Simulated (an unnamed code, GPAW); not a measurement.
# Polarisability and absorbance of two-dimensional GaS (model structure), part 2 of 2

Aim: how much light one layer of GaS (model structure) absorbs, and at which energies. The cell was made here by substitution or stacking, whether or not such a phase is known. The cell is first relaxed with the unnamed code.

GPAW 26.7.0; DFT, revPBE, plane-wave PAW (GPAW data sets), scalar-relativistic, RPA, optical limit.

So far: The structure; Relaxation.

## (3) Ground state

First the ground state: is it a metal or has it a gap?

This step: DFT, revPBE, plane-wave PAW (GPAW data sets), scalar-relativistic, ground state (GPAW 26.7.0).

The cell differs from the one that the last finished run ended in (c 32.760 → 20.745 Å).

gs.py

```python
from ase import Atoms
from ase.dft.bandgap import bandgap
from gpaw import GPAW, PW, FermiDirac

atoms = Atoms(['Ga', 'Ga', 'S', 'S'],
              cell=[[3.664025624294, -0.000000005923, 0.000000000000],
                    [1.832012817277, 3.173139267794, 0.000000000000],
                    [0.000000000000, 0.000000000000, 20.744871160000]],
              scaled_positions=[[0.000000000000, 0.000000000000, 0.439986674200],
                                [0.000000000000, 0.000000000000, 0.560013325800],
                                [0.666666666667, 0.666666666667, 0.612107503600],
                                [0.666666666667, 0.666666666667, 0.387892496400]],
              pbc=[True, True, False])
atoms.calc = GPAW(mode=PW(500), xc='revPBE', kpts={'size': (7, 7, 1), 'gamma': True},
                  occupations=FermiDirac(0.05), maxiter=150, txt='gs.txt')
print('energy (eV)', atoms.get_potential_energy())
print('Fermi level (eV)', atoms.calc.get_fermi_level())
print('valence electrons', atoms.calc.get_number_of_electrons())
print('gap (eV)', bandgap(atoms.calc, output=None)[0])
print('direct gap (eV)', bandgap(atoms.calc, direct=True, output=None)[0])
atoms.calc.write('gs.gpw')
```

Command:

```bash
> OMP_NUM_THREADS=1 python gs.py
```

Numbers of over 12 decimals in the logs are rounded to 6 here.

What it wrote:

```text
__  _  _
 | _ |_)|_||  |
 |__||  | ||/\| - 26.7.0

Versions:
  Python: 3.12.14
  ASE:    3.29.0
  Numpy:  2.5.5
  Scipy:  1.18.1
  Libxc:  7.0.0

Input parameters:
  mode=PW(ecut=500.0),
  kpts=MonkhorstPack(size=(7, 7, 1), gamma=True),
  maxiter=150,
  occupations=Occupations(name='fermi-dirac', width=0.05, fixmagmom=False),
  xc=XC(name='revPBE')

Diagonalizing LCAO Hamiltonian
Converting LCAO to pw mode

                  S

       Ga

       Ga         S

Atoms  # Å, Bohr magnetons
|   | symbol |        x |        y |         z |    initial magnetic moments |
| 0 |     Ga | 0.000000 | 0.000000 |  9.127467 | ( 0.0000,  0.0000,  0.0000) |
| 1 |     Ga | 0.000000 | 0.000000 | 11.617404 | ( 0.0000,  0.0000,  0.0000) |
| 2 |      S | 3.664026 | 2.115426 | 12.698091 | ( 0.0000,  0.0000,  0.0000) |
| 3 |      S | 3.664026 | 2.115426 |  8.046780 | ( 0.0000,  0.0000,  0.0000) |

Unit cell  # Å
| periodic |        x |         y |         z |   lengths |    angles |
|      yes | 3.664026 | -0.000000 |  0.000000 |  3.664026 | 90.000000 |
|      yes | 1.832013 |  3.173139 |  0.000000 |  3.664026 | 90.000000 |
|       no | 0.000000 |  0.000000 | 20.744871 | 20.744871 | 60.000000 |

Number of symmetries: 12
Symmetry operations  # r_c * U_cc + t_c -> r_c
|    | kind |            matrix            |
|  0 |  E   |  1, 0, 0,  0, 1, 0,  0, 0, 1 |
|  1 |  σ   |  1, 0, 0,  0, 1, 0,  0, 0,-1 |
|  2 |  σ   |  1,-1, 0,  0,-1, 0,  0, 0, 1 |
|  3 |  C2  |  1,-1, 0,  0,-1, 0,  0, 0,-1 |
|  4 |  σ   |  0, 1, 0,  1, 0, 0,  0, 0, 1 |
|  5 |  C2  |  0, 1, 0,  1, 0, 0,  0, 0,-1 |
|  6 |  C3  |  0,-1, 0,  1,-1, 0,  0, 0, 1 |
|  7 |  S3  |  0,-1, 0,  1,-1, 0,  0, 0,-1 |
|  8 |  C3  | -1, 1, 0, -1, 0, 0,  0, 0, 1 |
|  9 |  S3  | -1, 1, 0, -1, 0, 0,  0, 0,-1 |
| 10 |  σ   | -1, 0, 0, -1, 1, 0,  0, 0, 1 |
| 11 |  C2  | -1, 0, 0, -1, 1, 0,  0, 0,-1 |

BZ-sampling:
  Number of BZ points: 49
  Number of IBZ points: 8

  Monkhorst-Pack size: [7, 7, 1]
  Monkhorst-Pack shift: [0, 0, 0]

K-points  # in reciprocal-cell coordinates
|   |                                coordinates |     weight |
| 0 | (  0.00000000,   0.00000000,   0.00000000) | 0.02040816 |
| 1 | (  0.14285714,   0.14285714,   0.00000000) | 0.12244898 |
| 2 | (  0.28571429,   0.14285714,   0.00000000) | 0.12244898 |
| 3 | (  0.28571429,   0.28571429,   0.00000000) | 0.12244898 |
| 4 | (  0.42857143,  -0.28571429,   0.00000000) | 0.12244898 |
| 5 | (  0.42857143,  -0.14285714,   0.00000000) | 0.12244898 |
| 6 | (  0.42857143,   0.28571429,   0.00000000) | 0.24489796 |
| 7 | (  0.42857143,   0.42857143,   0.00000000) | 0.12244898 |

Plane wave coefficients: 6195
Cutoff: 500.0 eV

Spin-components: 1 (collinear spins)
Bands:           15
Projectors:      20
Spin-degeneracy: 2
Datatype:        complex128

Parallelization:
  kpt:    1
  domain: 1
  band:   1

Density:
  Valence electrons: 18.0
  Components: 1
  Grid points: [ 20  20 108]
  Charge: 0.0  # |e|

Potential:
  Grid points: [ 20  20 108]

species:
  Ga:
    name:    Gallium
    id:
    Z:       31.0
    valence: 3
    core:    28
    charge:  0.0  # [|e|]
    compensation charges:
      type: gauss
      rc: 0.37  # [Å]
      lmax: 2
    cutoffs:
      filter: 2.06  # [Å]
      core: 4.17  # [Å]
    projectors
    | kind |    occ | energy [eV] | rcut [Å] |
    |   4s |  2.000 |      -8.879 |    1.164 |
    |   4p |  1.000 |      -2.530 |    1.164 |
    |    s |        |      18.332 |    1.164 |
    |    p |        |      24.682 |    1.164 |
    |    d |        |       0.000 |    1.164 |

    Using partial waves for Ga as LCAO basis

  S:
    name:    Sulfur
    id:
    Z:       16.0
    valence: 6
    core:    10
    charge:  0.0  # [|e|]
    compensation charges:
      type: gauss
      rc: 0.24  # [Å]
      lmax: 2
    cutoffs:
      filter: 1.77  # [Å]
      core: 1.66  # [Å]
    projectors
    | kind |    occ | energy [eV] | rcut [Å] |
    |   3s |  2.000 |     -17.230 |    0.974 |
    |   3p |  4.000 |      -6.978 |    0.979 |
    |    s |        |       9.981 |    0.974 |
    |    p |        |      20.234 |    0.979 |
    |    d |        |       0.000 |    0.900 |

    Using partial waves for S as LCAO basis

Reference energy: -127498.669416  # eV

eigensolver:
  PPCG
  Converge bands: occupied
  niter=2

density mixing:
  MSR1-Mixer
  Pratt-step length: 0.05
  Maximum mixing coefficient: 0.75
  Old densities: 10
  SVD Regularization: 0.005
  Good broyden scale: 1.0
  Trust region scale: 1.0
  Backstep threshold: 4.0
  History deletion threshold: 6.0
  Fourier metric: weight=20.0, sigma=0.015

occupation numbers:
  Fermi-Dirac:
    width: 0.0500  # eV

poisson solver:
  ecut: 4000.0  # eV

xc functional:
  name: revPBE with 2 nearest neighbor stencil

convergence criteria:
- Maximum [total energy] change in last 3 cyles: 0.0005 eV / valence electron
- Maximum integral of absolute [dens]ity change: 0.0001 electrons / valence electron
- Maximum integral of absolute [eigenst]ate change: 4e-08 eV^2 / valence electron
maximum number of iterations: 150

SCF iterations
|iter     |      energy | eigst |  dens |
|iter:   1||  -15.910081 | -0.24 |       |
|iter:   2||  -15.842729 | -1.67 | -0.90 |
|iter:   3||  -15.618284 | -1.62 | -0.95 |
|iter:   4||  -15.574731 | -2.21 | -1.32 |
|iter:   5||  -15.576113 | -3.21 | -1.72 |
|iter:   6||  -15.573934c| -3.43 | -2.04 |
|iter:   7||  -15.573973c| -4.64 | -2.77 |
|iter:   8||  -15.573982c| -5.90 | -3.42 |
|iter:   9||  -15.573982c| -6.66 | -3.91 |
|iter:  10||  -15.573982c| -7.57c| -4.63c|

Converged in 10 steps
Energy contributions relative to reference atoms: (reference = -127498.669416)

Energy contributions:
  Kinetic:          30.621427
  Coulomb:         -28.223916
  Zero:              0.194311
  External:          0.000000
  Xc:              -18.165806
  Entropy:          -0.000000
  Spinorbit:         0.000000
  ----------------------------
  Free energy:     -15.573982
  Extrapolated:    -15.573982

dipole moment: (-25.795524, -14.893053, -0.000300)  # |e|*Ang

Fermi level: -1.433
Eigenvalues  # (at kpt = [0.000, 0.000, 0.000])
| band index |      eig [eV] | occ [0-2] |
|          0 |       -15.740 |     2.000 |
|          1 |       -15.568 |     2.000 |
|          2 |        -8.358 |     2.000 |
|          3 |        -5.754 |     2.000 |
|          4 |        -3.541 |     2.000 |
|          5 |        -3.541 |     2.000 |
|          6 |        -3.449 |     2.000 |
|          7 |        -3.449 |     2.000 |
|          8 |        -2.627 |     2.000 |
|          9 |        -0.268 |     0.000 |
|         10 |         0.843 |     0.000 |
|         11 |         2.652 |     0.000 |
|         12 |         2.652 |     0.000 |
|         13 |         3.857 |     0.000 |
|         14 |         3.857 |     0.000 |

Gap: 2.263 eV
Transition (v -> c):
  (s=0, k=1, n=8, [0.14, 0.14, 0.00]) -> (s=0, k=0, n=9, [0.00, 0.00, 0.00])
Direct/indirect transitions are different
Direct gap: 2.359 eV
Transition at: (s=0, k=0, n=8, [0.00, 0.00, 0.00])
vacuum-level: 3.616  # V

--- standard output ---
energy (eV) -15.573982
Fermi level (eV) -1.433109
valence electrons 18.0
gap (eV) 2.262551
direct gap (eV) 2.358833
```

Numbers from this step:

```
energy                 : -15.57 eV
Fermi energy           : -1.433 eV
gap on the k-mesh      : 2.263 eV
direct gap on the mesh : 2.359 eV
electrons              : 18
```

There is a gap, 2.26 eV on this mesh (points off the mesh can give less), so no carriers' term is needed.

## (4) Bands for the response

The response needs many more empty bands than the density does.

This step: DFT, revPBE, plane-wave PAW (GPAW data sets), scalar-relativistic, bands at fixed density (GPAW 26.7.0).

nscf.py

```python
from ase.dft.bandgap import bandgap
from gpaw import GPAW, FermiDirac

calc = GPAW('gs.gpw').fixed_density(kpts={'size': (24, 24, 1), 'gamma': True}, nbands=58, convergence={'bands': 52},
                                    occupations=FermiDirac(0.001), txt='nscf.txt')
print('gap (eV)', bandgap(calc, output=None)[0])
print('direct gap (eV)', bandgap(calc, direct=True, output=None)[0])
print('top band over the Fermi level (eV)', min(calc.get_eigenvalues(kpt=k)[51] for k in range(len(calc.get_ibz_k_points()))) - calc.get_fermi_level())
calc.write('full.gpw', mode='all')
```

Command:

```bash
> OMP_NUM_THREADS=1 python nscf.py
```

What it wrote:

```text
Diagonalizing LCAO Hamiltonian
Converting LCAO to pw mode
convergence criteria:
- Maximum integral of absolute [eigenst]ate change: 4e-08 eV^2 / valence electron
maximum number of iterations: 150

SCF iterations
|iter     |      energy | eigst |  dens |
|iter:   1||             | +3.74 |       |
|iter:   2||             | +2.33 |       |
|iter:   3||             | +1.35 |       |
|iter:   4||             | +0.15 |       |
|iter:   5||             | -0.88 |       |
|iter:   6||             | -1.72 |       |
|iter:   7||             | -2.47 |       |
|iter:   8||             | -3.19 |       |
|iter:   9||             | -3.89 |       |
|iter:  10||             | -4.59 |       |
|iter:  11||             | -5.26 |       |
|iter:  12||             | -5.92 |       |
|iter:  13||             | -6.54 |       |
|iter:  14||             | -7.03 |       |
|iter:  15||             | -7.42c|       |
SCF steps: 15
  __  _  _
 | _ |_)|_||  |
 |__||  | ||/\| - 26.7.0

Versions:
  Python: 3.12.14
  ASE:    3.29.0
  Numpy:  2.5.5
  Scipy:  1.18.1
  Libxc:  7.0.0

Input parameters:
  mode=PW(ecut=500.0),
  convergence={'bands': 52},
  gpts=array([ 20,  20, 108]),
  kpts=MonkhorstPack(size=(24, 24, 1), gamma=True),
  maxiter=150,
  nbands=58,
  occupations=Occupations(name='fermi-dirac', width=0.001, fixmagmom=False),
  parallel={},
  xc=XC(name='revPBE')

--- standard output ---
gap (eV) 2.258789
direct gap (eV) 2.358833
top band over the Fermi level (eV) 17.747324
```

This step gave:

- gap on the k-mesh: 2.259 eV

## (5) Dielectric function, RPA

Local fields let the induced charge screen the field inside the cell, which as a rule lowers ε, most along directions where the density is uneven.

This step: DFT, revPBE, plane-wave PAW (GPAW data sets), scalar-relativistic, RPA, optical limit (GPAW 26.7.0).

df.py

```python
from gpaw.response.df import DielectricFunction

df = DielectricFunction('full.gpw', frequencies={'type': 'nonlinear', 'domega0': 0.03, 'omega2': 8},
                        ecut=50,
                        eta=0.15,
                        nbands=52,
                        truncation='2D',
                        txt='df.txt')
for direction in ['x', 'z']:
    df.get_polarizability(xc='RPA', direction=direction, filename=f'df_{direction}.csv')
```

Command:

```bash
> OMP_NUM_THREADS=1 python df.py
```

What it wrote:

```text
Using integrator: PointIntegrator
NonLinearFrequencyDescriptor(from 0.000 to 34.099 eV, 412 points)
Nonperiodic BCs:  [False False  True]
Using integrator: PointIntegrator
NonLinearFrequencyDescriptor(from 0.000 to 34.099 eV, 412 points)
Nonperiodic BCs:  [False False  True]

Calculating chi0 body with:
    Ground state adapter containing:
    Number of spins: 1
    Number of kpoints: 576
    Number of irreducible kpoints: 61
    Number of completely occupied states: 9
    Number of partially occupied states: 9

    Linear response parametrization:
    q_c: [0.0, 0.0, 0.0]
    Number of frequency points: 412
    Planewave cutoff: 50.0
    Number of bands: 52
    Number of planewaves: 191
    Broadening (eta): 0.15

Integrating chi0 body.

Symmetries of q_c:
    Direct symmetries (Uq -> q): 12
    Indirect symmetries (TUq -> q): 12
In total 24 allowed symmetries.

61 groups of equivalent kpoints. 89.409722% reduction.

Integral kind: spectral function

Calculating chi0 optical extensions with:
    Ground state adapter containing:
    Number of spins: 1
    Number of kpoints: 576
    Number of irreducible kpoints: 61
    Number of completely occupied states: 9
    Number of partially occupied states: 9

    Linear response parametrization:
    Number of frequency points: 412
    Planewave cutoff: 50.0
    Number of bands: 52
    Number of planewaves: 191
    Broadening (eta): 0.15
Integrating chi0 head and wings.

Symmetries of q_c:
    Direct symmetries (Uq -> q): 12
    Indirect symmetries (TUq -> q): 12
In total 24 allowed symmetries.

61 groups of equivalent kpoints. 89.409722% reduction.

Integral kind: spectral function wings
```

Read-outs, printed or worked out from the files:

| Property | Result |
| --- | --- |
| static polarisability along x | 3.225 Å |
| strongest absorbance peak | 5.225 eV |
| peak absorbance | 21.93 % |

Values under the direct gap are tails of Lorentzian lines. Table of absorbance of the free sheet, E ∥ x by photon energy; read off at these points:

```csv
photon energy (eV),"absorbance of the free sheet, E ∥ x (%)"
0.0,0
2.0,0.144
4.0,8.10
5.2,21.9
6.0,13.9
7.3,14.7
8.0,11.9
10.0,6.88
12.0,4.79
14.0,3.22
16.0,2.72
```

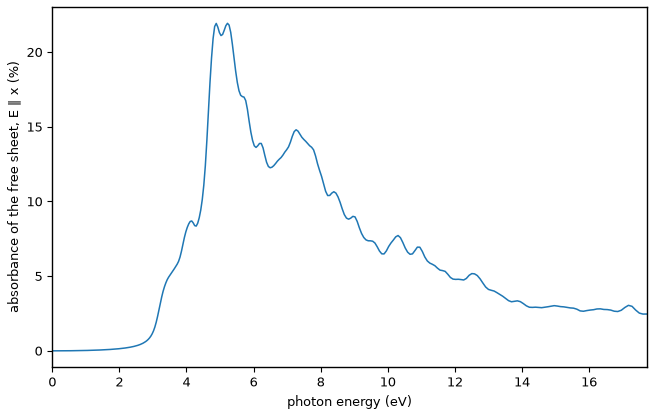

Absorbance of the free sheet, E ∥ x, plotted against photon energy.

Values under the direct gap are tails of Lorentzian lines. Table of Im polarisability per area by photon energy; read off at these points:

```csv
photon energy (eV),E ∥ x (Å),E ∥ z (Å)
0.0,0,0
1.0,0.0392,0.00103
2.0,0.114,0.00315
3.0,0.665,0.0156
4.0,3.48,0.0286
5.0,8.64,0.0526
6.0,4.25,0.0907
7.0,3.53,0.0911
8.0,2.66,0.0933
9.0,1.73,0.129
10.0,1.16,0.288
11.0,1.04,0.232
12.0,0.660,0.296
13.0,0.519,0.389
14.0,0.374,0.644
15.0,0.326,0.880
16.0,0.275,1.09
17.0,0.265,1.22
17.5,0.233,1.49
```

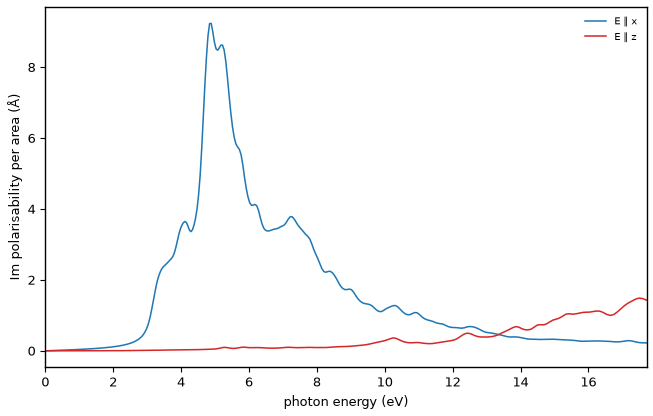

Im polarisability per area, plotted against photon energy.

Table of Re polarisability per area by photon energy:

```csv
photon energy (eV),E ∥ x (Å),E ∥ z (Å)
0,3.22,0.483
2,3.81,0.498
4,5.40,0.530
6,-1.43,0.541
8,-2.00,0.596
10,-1.16,0.724
12,-1.05,0.820
14,-0.815,0.738
16,-0.567,0.531
```

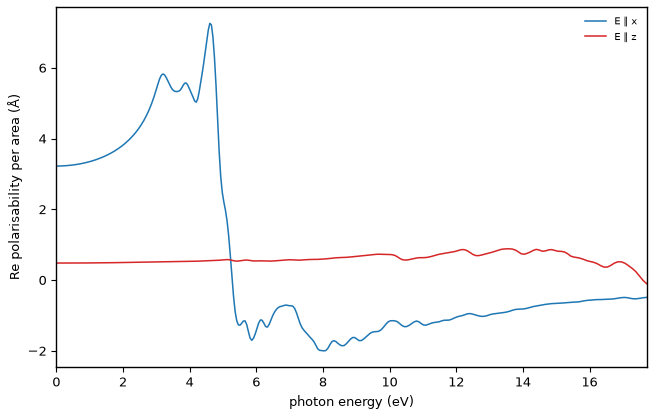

Re polarisability per area, plotted against photon energy.

The absorbance of the free sheet, E ∥ x has its highest peak at 5.22 eV. 

## (6) Summary of results

| Property | Result |
| --- | --- |
| static polarisability along x | 3.22 Å |
| strongest absorbance peak | 5.22 eV |
| peak absorbance | 21.9 % |

What this shows: At this level (revPBE, RPA) the GaS sheet has a static in-plane polarisability of 3.22 Å and absorbs 0.2 % of green light at normal incidence. In the base run the highest peak of the absorbance is 21.9 % of normally incident light, at 5.22 eV (E ∥ x, up to 18 eV). On the mesh the gap is 2.26 eV and the least direct gap 2.36 eV, so on this mesh the band edges lie at different points. Excitons and phonon-assisted transitions are missing; revPBE gaps are as a rule too small, which pulls the onset down and the polarisability up. The sum runs over mesh points, so small or evenly spaced maxima can still be ripples of the mesh. The curves end at 18 eV, about where the summed bands run out. GPAW gives the polarisability directly, with the Coulomb interaction cut off across the sheet. Besides steps told in other documents, this task had 1 step that the program refused or didn't finish; those not told in a step above aren't shown.

[Machine, clock and banner lines and Python warnings are left out of the logs.]

[Logs are printed without paths, hosts, clocks, repeated set-up lines and the standing remarks that a program may print on its own settings, such as how far it seeks lower states.]

[Hosts, paths, dates, database ids (printed as entryN), source tags and the programs' standing remarks are cut or masked in the printed files.]
